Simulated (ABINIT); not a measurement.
LiH (Fm-3m), treated twice.

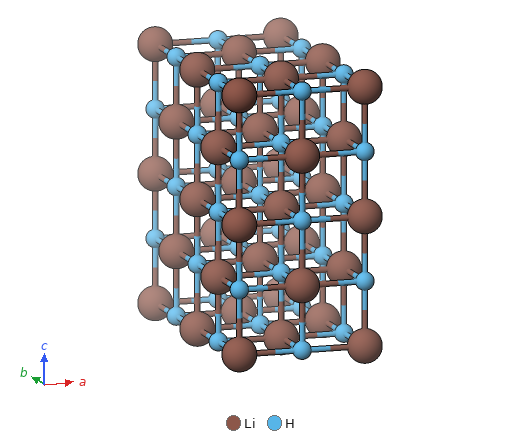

The structure (lithium brown, hydrogen blue). 1×2×2 conventional cells are drawn. Some periodic images of atoms are drawn too.

The database entry behind the starting cell differs from later determinations by our own check (the deuteride, about 0.2 % short), so it need not match the best structure at ambient conditions.

```xyz
2
Lattice="0.0000 2.0368 2.0368 2.0368 0.0000 2.0368 2.0368 2.0368 0.0000" Properties=species:S:1:pos:R:3 pbc="T T T"
Li    0.0000    0.0000    0.0000
H     2.0368    2.0368    2.0368
```

The cell and positions come from the Crystallography Open Database and are kept as given unless a step says otherwise.

The first (ABINIT, G0W0 on PBE, norm-conserving files, 6×6×6 mesh, 29 bands, screening to 108.8 eV, Godby-Needs plasmon pole) moved the gap on the mesh from 3.02 eV to 4.83 eV.

What gap does the second give (ABINIT, QSGW on PBE, norm-conserving files, 6×6×6 mesh, 29 bands, screening to 108.8 eV, Godby-Needs plasmon pole, carried to self-consistency)?

6.22 eV, that is +1.40 eV from the first. Updating levels and orbitals weakens the screening, and without vertex terms the gap overshoots.

In the updated screening the q = 0 part is built from Kohn-Sham bands under a rigid shift, the other q from the quasiparticle levels.

Wall times in the study that this comes from, which may hold more runs than are used here (ABINIT, PBE, LiH, 2 atoms, cutoff 33 Ha), all on 4 MPI ranks of Arm Neoverse V1, shared host:

| run | k-mesh | bands | screening cutoff | frequencies | runs | wall time |
| --- | --- | --- | --- | --- | --- | --- |
| SCF | 8×8×8 | – | – | – | 1 | 2.8 s |
| states at fixed density | 6×6×6 | 37 | – | – | 1 | 6.2 s |
| screening | 6×6×6 | 29 | 4 Ha | plasmon pole | 1 | 3.3 s |
| G0W0 self-energy | 6×6×6 | 29 | 4 Ha | plasmon pole | 1 | 2.1 s |
| QSGW self-energy, one cycle | 6×6×6 | 29 | 4 Ha | plasmon pole | 7 | 1.7 min each |
| screening, one cycle | 6×6×6 | 29 | 4 Ha | plasmon pole | 12 | 1.6 to 3.3 s each |

Each time is that of one step. Some steps read the files of earlier runs, which need not all be listed here.

[Paths, hosts, dates, memory and timing lines, banners, echoed tables and standing remarks are left out of the program output.]

[Logs are printed without paths, hosts, clocks, repeated set-up lines and the standing remarks that a program may print on its own settings, such as how far it seeks lower states.]

[Runs of the session that timed out or met a known fault of the program may be left out.]

[Hosts, paths, dates, database ids (printed as entryN), source tags and the programs' standing remarks are cut or masked in the printed files.]

[G0W0 gaps are taken among the corrected bands and points alone; a level outside them can change the order at an edge.]

[Where the unnamed code stands beside ABINIT at settings called matched, ABINIT's density can come from a denser mesh and the files from another edition; pairs whose starting gaps differed by over 0.03 eV were left out, so agreement reads better than it is.]
